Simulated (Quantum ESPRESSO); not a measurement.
# NbC: phonon dispersion

NbC (space group Fm3̄m, No. 225); a = 4.486 Å. The plot shows phonons computed with PBE in Quantum ESPRESSO by density-functional perturbation theory on 3 × 3 × 3 wavevectors. Acoustic and optical branches have colours of their own.

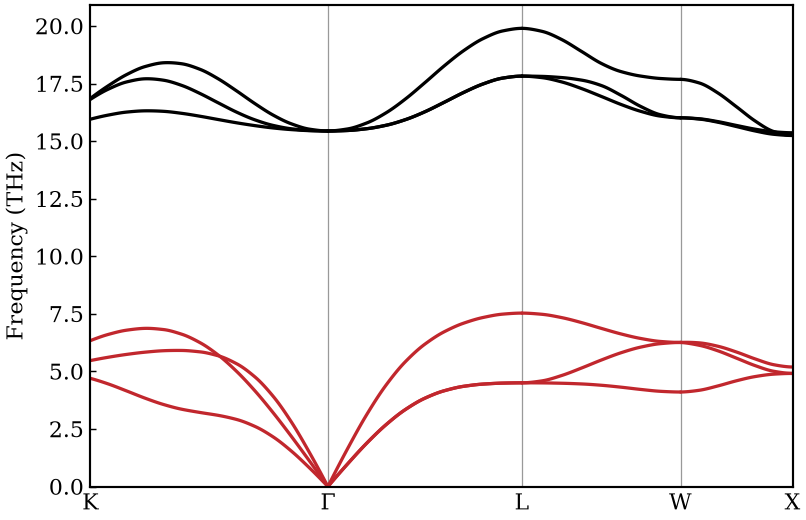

On the lines shown the spectrum ends at 19.90 THz, at L. Between 7.53 and 15.25 THz there are no modes; this gap parts the acoustic from the optical branches on these lines. Next to Γ, towards K, the slopes of the three acoustic branches are 4.4, 6.1 and 8.1 km/s; these are the speeds of sound in that direction. Along Γ–L, for example, the two lowest branches coincide: they are the transverse acoustic pair, which reaches 4.51 THz at L.

| point | frequencies (THz) |
| --- | --- |
| K | 4.70, 5.47, 6.33, 15.95, 16.81, 16.85 |
| Γ | 0.00 (3×), 15.44 (3×) |
| L | 4.51 (2×), 7.53, 17.83 (2×), 19.90 |
| W | 4.11, 6.26 (2×), 16.01 (2×), 17.68 |
| X | 4.91 (2×), 5.19, 15.25 (2×), 15.36 |

Wall times in the study that this comes from, which may hold more runs than are used here (PBE, NbC, 2 atoms, k-mesh 9×9×9, cutoff 1115.7 eV), all on 8 MPI ranks of Arm Neoverse V2, shared host:

| program | run | q-mesh | wall time |
| --- | --- | --- | --- |
| Quantum ESPRESSO's pw.x | SCF | – | 3.9 s |
| Quantum ESPRESSO's ph.x | phonons by linear response | 3×3×3 | 5.3 min |
| Quantum ESPRESSO's epw.x | Wannier functions and couplings on the coarse meshes | 3×3×3 | 9.6 min |

Each time is that of one step. Some steps read the files of earlier runs, which need not all be listed here.

[This study's Quantum ESPRESSO runs used version 7.5.]
